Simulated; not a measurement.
# Bands of WO₂ along high-symmetry lines

A single layer of WO₂ with a hexagonal cell, 2.5 Å from its lowest to its highest nuclei, a = 2.834 Å in the plane. The plot shows bands computed with PBE (a plane-wave cutoff of 420 eV and 11 × 11 × 1 k-points). Zero is the top of the valence band.

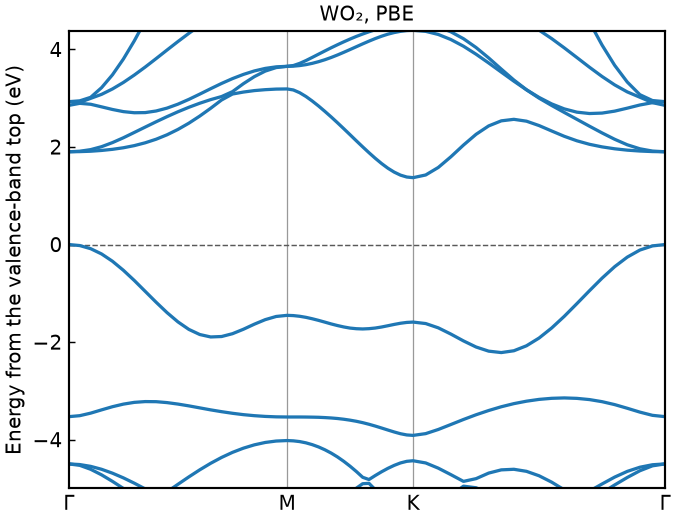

On the lines shown, the highest filled state is at Γ, the lowest empty one at K. That makes an indirect gap of 1.37 eV. Vertical transitions start at 1.90 eV, at Γ. The uppermost valence band stands alone and spans 2.2 eV. PBE as a rule gives too small a gap, so the measured one is probably larger. Spin–orbit coupling is left out.

```
point  highest filled (eV)  lowest empty (eV)  difference (eV)
    Γ                 0.00               1.90             1.90
    M                −1.45               3.19             4.64
    K                −1.59               1.37             2.96
```

Cost of the run (SCF and bands, PBE, WO2, 3 atoms, k-mesh 11×11×1, cutoff 420 eV): 8.8 s of wall time on 4 threads of Arm Neoverse N1, shared host.
